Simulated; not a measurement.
## RbS3Br (model structure): convergence and level of theory in optics

Aim: to see which settings the spectrum of RbS3Br (model structure) depends on, and what each costs. The cell was made here by substitution or stacking, whether or not such a phase is known. It was built so: All Cl replaced by Br and O replaced by S in the R3m structure of RbClO3. The cell given below was relaxed beforehand with the program.

Program: an electronic-structure code. Level of theory: DFT, PBE, plane-wave PAW, default files, scalar-relativistic, independent-particle optical response without local fields. Results are calculated unless marked as measured.

## Step 1: The starting structure

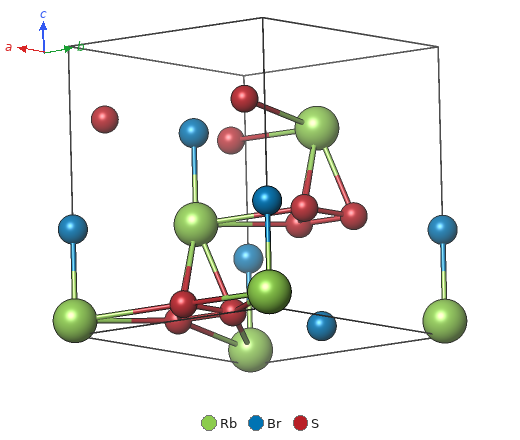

Start, viewed from a free direction; rubidium green, bromine blue, sulfur red. This picture shows the conventional cell, with its axes. Bonds to atoms that aren't drawn are left out. Some periodic images of atoms are drawn too.

Structure file:

```cif
data_structure
_symmetry_space_group_name_H-M 'R3m:H'
_symmetry_Int_Tables_number 160
_cell_length_a 7.5744
_cell_length_b 7.5744
_cell_length_c 10.6134
_cell_angle_alpha 90.000
_cell_angle_beta 90.000
_cell_angle_gamma 120.000
_cell_volume 527.33
loop_
_atom_site_label
_atom_site_type_symbol
_atom_site_symmetry_multiplicity
_atom_site_Wyckoff_symbol
_atom_site_fract_x
_atom_site_fract_y
_atom_site_fract_z
_atom_site_occupancy
Rb1 Rb 3 a 0.33333 0.66667 0.71818 1
Br1 Br 3 a 0.33333 0.66667 0.03377 1
S1 S 9 b 0.52067 0.76034 0.41416 1
```

## Step 2: Spectrum

The spectrum is a sum over vertical transitions between filled and empty bands at the fixed density, so many empty bands are needed.

input.yaml

```yaml
crystal:
  lattice:
    - [3.7872179866, 2.186551324, 3.5377950238]
    - [-3.7872179866, 2.186551324, 3.5377950238]
    - [0.0, -4.3731026481, 3.5377950238]
  atoms:
    - { symbol: Rb, position: [0.0515165378, 0.0515165378, 0.0515165378] }
    - { symbol: Br, position: [0.3671061139, 0.3671061139, 0.3671061139] }
    - { symbol: S, position: [-0.0651683088, 0.6538228286, 0.6538228286] }
    - { symbol: S, position: [0.6538228286, 0.6538228286, -0.0651683088] }
    - { symbol: S, position: [0.6538228286, -0.0651683088, 0.6538228286] }
kpoints:
  mp_grid: { grid: [4, 4, 4] }
scf:
  occupations: { method: fixed }
hamiltonian:
  xc: pbe
  pseudopotentials: { kind: paw }
output:
  optics:
    e_range: [0, 30]
    de: 0.05
    sigma: 0.1
    nscf_kmesh: { grid: [5, 5, 5] }
    bands: auto
```

Command:

```console
> dft run input.yaml --threads 2 --pin off --max-ram 5120MiB --backend cpu --events-out ev --progress --plain --runs-dir out
```

Numbers of over 12 decimals in the logs are rounded to 6 here.

Log:

```text
[...]
Crystal: 5 atoms, lattice volume = 175.778 Å³
Basis set: ecut = 420 eV, 3431 PW (Γ)
Bands: 22, of which v1, the nominal top of the filled ones, is band 17 counted from 1 (16 counted from 0)
[...]
Space group: R3m (ITA 160), of the structure as read, at distance tolerance 5.6e-5 Å
k-points: 13 of 64 (time reversal used)
[...]
preconditioner: auto → Resta (q_TF=auto, 2.075 Å⁻¹)  ε∞=3.6  [insulator: Δε(μ)=1.542 eV  Ē_g=9.458 eV  n_scr=26 (ndim 8)  ℏωp=15.3 eV  f_vac=0.063  ε∞_Penn≈3.6]
[...]
SCF 1 converged in 10 iterations: F = -8758.248836 eV  dr2 = 9.79e-13
[...]
SCF converged after 10 iterations
Free energy (F): -8758.248836 eV
[...]
Fermi energy:    1.871558 eV
[...]
(head of the table of spectra)
# eps_inf(xx yy zz) = 5.522970 5.522970 2.972571
# eps_inf_bands = all
# eps_inf_summed_bands(xx yy zz) = 5.516096 5.516096 2.963831
# eps_inf_completed(xx yy zz) = 5.522970 5.522970 2.972571
# k_sum = mesh_cells
# eps2_relative_error = 0.0013
# eps_inf_relative_error = 0.0037
# f_sum_n_eff(xx yy zz) = 29.914126 29.914126 29.403535 of n_electrons = 34.000000
# f_sum_n_eff_momentum_only(xx yy zz) = 36.173212 36.173212 35.582075
# n_bands = 89
# n_bands_set_by = photon_energy
# valid_up_to_ev = 27.889174
# evaluated_top_ev = 55.900000
# all_electron_strengths = true
# band_completion = completed
# lanczos_steps = 8
# wanted_up_to_ev = 22.650000
# change_inside_cells = 0.0002 (estimated)
```

The job ended after 86 s (2 threads of Arm Neoverse V1, shared host; peak memory 0.99 GiB).

Read-outs, printed or worked out from the files:

* electronic dielectric constant ε∞, mean over x, y and z (by symmetry where fewer were run): 4.673
* absorption onset, first axis (α over 10⁴ cm⁻¹, or the direct gap if that lies higher): 1.693 eV
* main peak of Im epsilon, first axis: 5.602 eV
* centre of weight of the strongest loss peak in the window: 20.19 eV
* photocurrent from vertical transitions in a film 500 nm thick on a perfect mirror (two passes), AM1.5G, no front reflection, all carriers collected: 21.52 mA/cm²
* least direct gap on the mesh: 1.679 eV
* bands summed: 89
* spectra valid up to: 27.89 eV
* program's estimate of the k-sum error in Im epsilon: 0.13 %
* electrons in the f-sum: 29.91

The Im ε has structure finer than the step of the table below, so its rows give means over 1 eV, whole bins alone (the curve runs from 0 to 25.3 eV). Peaks (eV: height): E ∥ x or y 3.4: 11.5, 5.6: 14.7, 6.6: 6.57, 7.8: 8.79, 8.3: 5.82, 9.3: 3.56; E ∥ z 3.5: 0.927, 7.0: 6.76, 7.6: 4.40, 9.2: 3.19, 10.6: 3.56, 18.4: 1.51.

The Im ε by photon energy; means over each step:

| photon energy (eV) | E ∥ x or y | E ∥ z |
| --- | --- | --- |
| 1 | 1.1e-4 | 1.8e-5 |
| 2 | 1.21 | 0.0786 |
| 3 | 5.42 | 0.416 |
| 4 | 5.01 | 0.401 |
| 5 | 1.04 | 0.116 |
| 6 | 4.94 | 1.31 |
| 7 | 4.13 | 4.08 |
| 8 | 4.90 | 2.61 |
| 9 | 2.42 | 2.45 |
| 10 | 2.00 | 2.45 |
| 11 | 1.63 | 2.94 |
| 12 | 1.12 | 2.21 |
| 13 | 1.18 | 1.90 |
| 14 | 0.769 | 1.72 |
| 15 | 0.605 | 1.15 |
| 16 | 0.886 | 0.978 |
| 17 | 1.28 | 1.18 |
| 18 | 1.12 | 1.15 |
| 19 | 0.675 | 0.810 |
| 20 | 0.398 | 0.591 |
| 21 | 0.277 | 0.403 |
| 22 | 0.276 | 0.281 |
| 23 | 0.254 | 0.194 |
| 24 | 0.194 | 0.176 |

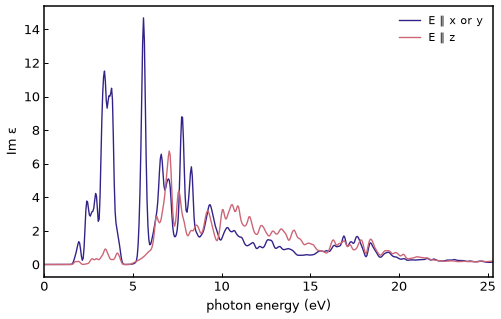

Im ε, plotted against photon energy.

## Step 3: Volume, -4 %

Deforming the cell changes overlaps and with them gaps and oscillator strengths.

Changes to input.yaml since step 2:

```diff
@@ -2,5 +2,5 @@
   lattice:
-    - [3.7872179866, 2.186551324, 3.5377950238]
-    - [-3.7872179866, 2.186551324, 3.5377950238]
-    - [0.0, -4.3731026481, 3.5377950238]
+    - [3.7360330907, 2.1569997106, 3.4899811217]
+    - [-3.7360330907, 2.1569997106, 3.4899811217]
+    - [0.0, -4.3139994212, 3.4899811217]
   atoms:
```

Log:

```text
[...]
Crystal: 5 atoms, lattice volume = 168.747 Å³
Basis set: ecut = 420 eV, 3317 PW (Γ)
Bands: 22, of which v1, the nominal top of the filled ones, is band 17 counted from 1 (16 counted from 0)
[...]
k-points: 13 of 64 (time reversal used)
[...]
SCF 1 converged in 10 iterations: F = -8758.224815 eV  dr2 = 7.58e-13
[...]
SCF converged after 10 iterations
Free energy (F): -8758.224815 eV
[...]
Fermi energy:    2.212853 eV
[...]
(head of the table of spectra)
# eps_inf(xx yy zz) = 5.552705 5.552705 3.045351
# eps_inf_bands = all
# eps_inf_summed_bands(xx yy zz) = 5.545752 5.545752 3.036456
# eps_inf_completed(xx yy zz) = 5.552705 5.552705 3.045351
# k_sum = mesh_cells
# eps2_relative_error = 0.0015
# eps_inf_relative_error = 0.0037
# f_sum_n_eff(xx yy zz) = 29.946794 29.946794 29.421203 of n_electrons = 34.000000
# f_sum_n_eff_momentum_only(xx yy zz) = 36.227033 36.227033 35.623923
# n_bands = 88
# n_bands_set_by = photon_energy
# valid_up_to_ev = 28.183859
# evaluated_top_ev = 56.450000
# all_electron_strengths = true
# band_completion = completed
# lanczos_steps = 8
# wanted_up_to_ev = 22.900000
# change_inside_cells = 0.0002 (estimated)
```

The job ended after 71 s (2 threads; peak memory 0.92 GiB).

This step gave:

| Quantity | Value |
| --- | --- |
| electronic dielectric constant ε∞, mean over x, y and z (by symmetry where fewer were run) | 4.717 |
| absorption onset, first axis (α over 10⁴ cm⁻¹, or the direct gap if that lies higher) | 1.770 eV |
| main peak of Im epsilon, first axis | 5.792 eV |
| centre of weight of the strongest loss peak in the window | 20.47 eV |
| photocurrent from vertical transitions in a film 500 nm thick on a perfect mirror (two passes), AM1.5G, no front reflection, all carriers collected | 19.30 mA/cm² |
| least direct gap on the mesh | 1.754 eV |
| bands summed | 88 |
| spectra valid up to | 28.18 eV |
| program's estimate of the k-sum error in Im epsilon | 0.15 % |
| electrons in the f-sum | 29.95 |

The atoms keep their fractional positions in the strained cell; they aren't relaxed.

The Im ε, E ∥ x or y has structure finer than the step of the table below, so its rows give means over 2 eV, whole bins alone (the curve runs from 0 to 25.3 eV). Peaks (eV: height): base run 3.4: 11.5, 5.6: 14.7, 6.6: 6.57, 7.8: 8.79, 8.3: 5.82, 9.3: 3.56; volume, -4 % 3.0: 4.35, 3.5: 11.7, 5.8: 14.1, 6.8: 6.12, 8.0: 8.11, 8.6: 5.55, 9.4: 3.54.

The runs together, line E ∥ x or y. The Im ε, E ∥ x or y by photon energy; means over each step:

| photon energy (eV) | base run | volume, -4 % |
| --- | --- | --- |
| 2 | 1.45 | 1.31 |
| 4 | 4.37 | 4.76 |
| 6 | 4.32 | 4.23 |
| 8 | 3.64 | 3.94 |
| 10 | 2.23 | 2.28 |
| 12 | 1.24 | 1.28 |
| 14 | 0.774 | 0.807 |
| 16 | 0.933 | 0.958 |
| 18 | 1.05 | 1.08 |
| 20 | 0.426 | 0.454 |
| 22 | 0.271 | 0.269 |
| 24 | 0.205 | 0.213 |

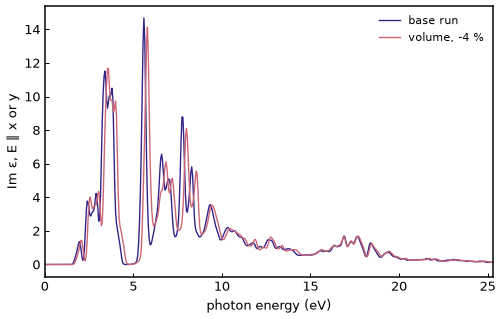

Im ε, E ∥ x or y against photon energy.

ε∞ goes from 4.67 to 4.72, the least direct gap goes from 1.68 to 1.75 eV, the onset goes from 1.69 to 1.77 eV and the main peak goes from 5.60 to 5.79 eV, at about the same cost.

## Step 4: Norm-conserving files

Against step 2, at the same geometry, the potentials and the cutoff change.

Another family of potentials for the same physics.

This step: DFT, PBE, plane waves, norm-conserving files, scalar-relativistic, independent-particle optical response without local fields.

input.yaml, the sections that differ from step 3:

```yaml
crystal:
  lattice:
    - [3.7872179866, 2.186551324, 3.5377950238]
    - [-3.7872179866, 2.186551324, 3.5377950238]
    - [0.0, -4.3731026481, 3.5377950238]
  atoms:
    - { symbol: Rb, position: [0.0515165378, 0.0515165378, 0.0515165378] }
    - { symbol: Br, position: [0.3671061139, 0.3671061139, 0.3671061139] }
    - { symbol: S, position: [-0.0651683088, 0.6538228286, 0.6538228286] }
    - { symbol: S, position: [0.6538228286, 0.6538228286, -0.0651683088] }
    - { symbol: S, position: [0.6538228286, -0.0651683088, 0.6538228286] }
hamiltonian:
  xc: pbe
  pseudopotentials: { kind: nc }
# kpoints, scf, output: as in step 3
```

The cutoff isn't typed and follows the default for these files.

Log:

```text
[...]
Crystal: 5 atoms, lattice volume = 175.778 Å³
Basis set: ecut = 770 eV, 8543 PW (Γ)
Bands: 22, of which v1, the nominal top of the filled ones, is band 17 counted from 1 (16 counted from 0)
[...]
k-points: 13 of 64 (time reversal used)
[...]
SCF 1 converged in 9 iterations: F = -2167.310813 eV  dr2 = 1.33e-8
[...]
SCF converged after 9 iterations
Free energy (F): -2167.310813 eV
[...]
Fermi energy:    1.913440 eV
[...]
(head of the table of spectra)
# eps_inf(xx yy zz) = 5.537680 5.537680 2.986293
# eps_inf_bands = all
# eps_inf_summed_bands(xx yy zz) = 5.531749 5.531749 2.978718
# eps_inf_completed(xx yy zz) = 5.537680 5.537680 2.986293
# k_sum = mesh_cells
# eps2_relative_error = 0.0015
# eps_inf_relative_error = 0.0037
# f_sum_n_eff(xx yy zz) = 30.228004 30.228004 29.744487 of n_electrons = 34.000000
# f_sum_n_eff_momentum_only(xx yy zz) = 34.055388 34.055388 33.713643
# n_bands = 89
# n_bands_set_by = photon_energy
# valid_up_to_ev = 27.881554
# evaluated_top_ev = 55.900000
# band_completion = completed
# lanczos_steps = 10
# wanted_up_to_ev = 22.700000
# change_inside_cells = 0.0002 (estimated)
```

It took 2.3 min on 2 threads; peak memory 1.3 GiB.

Numbers from this step:

```
electronic dielectric constant ε∞, mean over x, y and z (by symmetry where fewer were run)                                                          : 4.687
absorption onset, first axis (α over 10⁴ cm⁻¹, or the direct gap if that lies higher)                                                               : 1.678 eV
main peak of Im epsilon, first axis                                                                                                                 : 5.604 eV
centre of weight of the strongest loss peak in the window                                                                                           : 20.25 eV
photocurrent from vertical transitions in a film 500 nm thick on a perfect mirror (two passes), AM1.5G, no front reflection, all carriers collected : 21.87 mA/cm²
least direct gap on the mesh                                                                                                                        : 1.663 eV
bands summed                                                                                                                                        : 89
spectra valid up to                                                                                                                                 : 27.88 eV
electrons in the f-sum                                                                                                                              : 30.23
```

The runs together, line E ∥ x or y. The Im ε, E ∥ x or y by photon energy; read off at these points:

| photon energy (eV) | base run | norm-conserving files |
| --- | --- | --- |
| 1.0 | 0 | 0 |
| 2.0 | 1.27 | 1.17 |
| 3.0 | 3.29 | 3.03 |
| 3.4 | 11.5 | 11.5 |
| 3.8 | 10.5 | 10.5 |
| 4.0 | 3.15 | 3.10 |
| 5.0 | 0.0339 | 0.0369 |
| 5.6 | 14.7 | 14.8 |
| 6.0 | 1.20 | 1.23 |
| 6.6 | 6.57 | 6.50 |
| 7.0 | 5.10 | 5.09 |
| 7.8 | 8.76 | 8.90 |
| 8.0 | 3.22 | 3.33 |
| 9.0 | 2.06 | 2.08 |
| 10.0 | 1.51 | 1.53 |
| 11.0 | 1.65 | 1.68 |
| 12.0 | 0.944 | 0.938 |
| 13.0 | 1.01 | 1.01 |
| 14.0 | 0.839 | 0.849 |
| 15.0 | 0.560 | 0.570 |
| 16.0 | 0.788 | 0.797 |
| 17.0 | 1.37 | 1.40 |
| 18.0 | 0.816 | 0.828 |
| 19.0 | 0.445 | 0.456 |
| 20.0 | 0.356 | 0.365 |
| 21.0 | 0.273 | 0.279 |
| 22.0 | 0.319 | 0.329 |
| 23.0 | 0.262 | 0.271 |
| 24.0 | 0.207 | 0.213 |
| 25.0 | 0.127 | - |

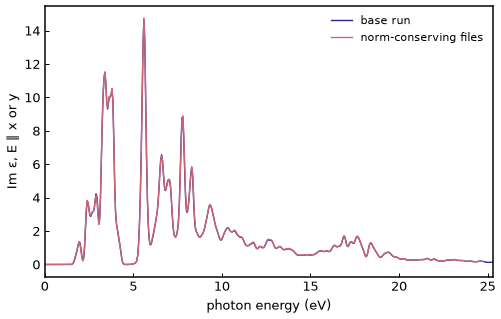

Im ε, E ∥ x or y against photon energy.

ε∞ goes from 4.67 to 4.69, the least direct gap goes from 1.68 to 1.66 eV, the onset goes from 1.69 to 1.68 eV and the main peak stays at 5.60 eV, at 1.6 times the base run's time.

## Step 5: A changed input

In this try the input is made faulty on purpose, to show what that does.

This step: DFT, PBE, plane-wave PAW, default files, scalar-relativistic, independent-particle optical response without local fields.

Changes to input.yaml since step 4:

```diff
@@ -15,5 +15,6 @@
   occupations: { method: fixed }
+  max_iter: 60
 hamiltonian:
   xc: pbe
-  pseudopotentials: { kind: nc }
+  pseudopotentials: { kind: paw }
 output:
@@ -25 +26,2 @@
     bands: auto
+    wmax: true
```

Log:

```text
Error: YAML parse error: error: line 27 column 5: unknown field `wmax`, expected one of e_range, de, sigma, scheme, scissors, drude_damping, nscf_kmesh, kdotp_interpolation, bands, direct_gap_floor, off_mesh_gap_check, smearing_carriers
  --> <input>:27:5
   |
25 |     nscf_kmesh: { grid: [5, 5, 5] }
26 |     bands: auto
27 |     wmax: true
   |     ^ unknown field `wmax`, expected one of e_range, de, sigma, scheme, scissors, drude_damping, nscf_kmesh, kdotp_interpolation, bands, direct_gap_floor, off_mesh_gap_check, smearing_carriers
```

Elapsed: 0.01 s, on 2 threads; peak memory 0.1 GiB.

The run ended with an error.

The program's message: “Error: YAML parse error: error: line 27 column 5: unknown field `wmax`, expected one of e_range, de, sigma, scheme, scissors, drude_damping, nscf_kmesh, kdotp_interpolation, bands, direct_gap_floor, o …”

The change that led to it: output.optics.wmax = true.

The base run's input doesn't have this fault.

## Step 6: Cutoff, 300 eV

The plane-wave cutoff bounds the basis of the wave functions.

Changes to input.yaml since step 5:

```diff
@@ -15,3 +15,2 @@
   occupations: { method: fixed }
-  max_iter: 60
 hamiltonian:
@@ -19,2 +18,4 @@
   pseudopotentials: { kind: paw }
+basis:
+  ecutwfc: 300
 output:
@@ -26,2 +27 @@
     bands: auto
-    wmax: true
```

Log:

```text
Warning: basis.ecutwfc = 300 eV is below the records' recommended 420 eV, and the density's cutoff is lower with it unless basis.ecutrho_ratio is high enough to keep the records' density cutoff: compare with a run at a higher cutoff
[...]
Crystal: 5 atoms, lattice volume = 175.778 Å³
Basis set: ecut = 300 eV, 2073 PW (Γ)
Bands: 22, of which v1, the nominal top of the filled ones, is band 17 counted from 1 (16 counted from 0)
[...]
k-points: 13 of 64 (time reversal used)
[...]
SCF 1 converged in 10 iterations: F = -8758.182170 eV  dr2 = 6.94e-13
[...]
SCF converged after 10 iterations
Free energy (F): -8758.182170 eV
[...]
Fermi energy:    1.870689 eV
[...]
(head of the table of spectra)
# eps_inf(xx yy zz) = 5.519922 5.519922 2.970235
# eps_inf_bands = all
# eps_inf_summed_bands(xx yy zz) = 5.513054 5.513054 2.961498
# eps_inf_completed(xx yy zz) = 5.519922 5.519922 2.970235
# k_sum = mesh_cells
# eps2_relative_error = 0.0013
# eps_inf_relative_error = 0.0037
# f_sum_n_eff(xx yy zz) = 29.920531 29.920531 29.401316 of n_electrons = 34.000000
# f_sum_n_eff_momentum_only(xx yy zz) = 36.150151 36.150151 35.561559
# n_bands = 89
# n_bands_set_by = photon_energy
# valid_up_to_ev = 27.908482
# evaluated_top_ev = 55.950000
# all_electron_strengths = true
# band_completion = completed
# lanczos_steps = 6
# wanted_up_to_ev = 22.650000
# change_inside_cells = 0.0002 (estimated)
```

Elapsed: 64 s, on 2 threads; peak memory 0.89 GiB; 2.1 min of CPU time.

Numbers from this step:

```
electronic dielectric constant ε∞, mean over x, y and z (by symmetry where fewer were run)                                                          : 4.670
absorption onset, first axis (α over 10⁴ cm⁻¹, or the direct gap if that lies higher)                                                               : 1.694 eV
main peak of Im epsilon, first axis                                                                                                                 : 5.603 eV
centre of weight of the strongest loss peak in the window                                                                                           : 20.18 eV
photocurrent from vertical transitions in a film 500 nm thick on a perfect mirror (two passes), AM1.5G, no front reflection, all carriers collected : 21.51 mA/cm²
least direct gap on the mesh                                                                                                                        : 1.680 eV
spectra valid up to                                                                                                                                 : 27.91 eV
program's estimate of the k-sum error in Im epsilon                                                                                                 : 0.13 %
electrons in the f-sum                                                                                                                              : 29.92
```

The runs together, line E ∥ x or y. The Im ε, E ∥ x or y by photon energy; read off at these points:

| photon energy (eV) | base run | cutoff, 300 eV |
| --- | --- | --- |
| 0.0 | 0 | 0 |
| 2.0 | 1.27 | 1.27 |
| 3.4 | 11.5 | 11.5 |
| 4.0 | 3.15 | 3.19 |
| 5.6 | 14.7 | 14.7 |
| 6.0 | 1.20 | 1.17 |
| 6.6 | 6.57 | 6.58 |
| 7.8 | 8.76 | 8.81 |
| 8.0 | 3.22 | 3.25 |
| 10.0 | 1.51 | 1.50 |
| 12.0 | 0.944 | 0.937 |
| 14.0 | 0.839 | 0.848 |
| 16.0 | 0.788 | 0.781 |
| 18.0 | 0.816 | 0.829 |
| 20.0 | 0.356 | 0.361 |
| 22.0 | 0.319 | 0.319 |
| 24.0 | 0.207 | 0.204 |

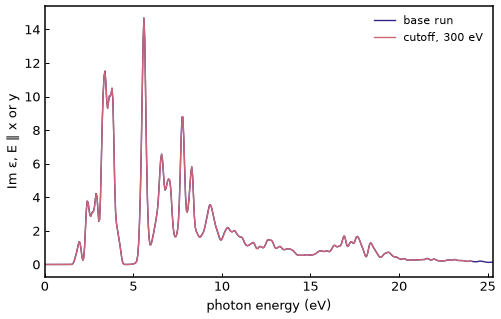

Im ε, E ∥ x or y, plotted against photon energy.

ε∞ stays at 4.67, the least direct gap stays at 1.68 eV, the onset stays at 1.69 eV and the main peak stays at 5.60 eV, in 75 % of the base run's time.

(Continued in part 2 of 2.)

[Logs are printed without paths, hosts, clocks, repeated set-up lines and the standing remarks that a program may print on its own settings, such as how far it seeks lower states.]

[Hosts, paths, dates, database ids (printed as entryN), source tags and the programs' standing remarks are cut or masked in the printed files.]
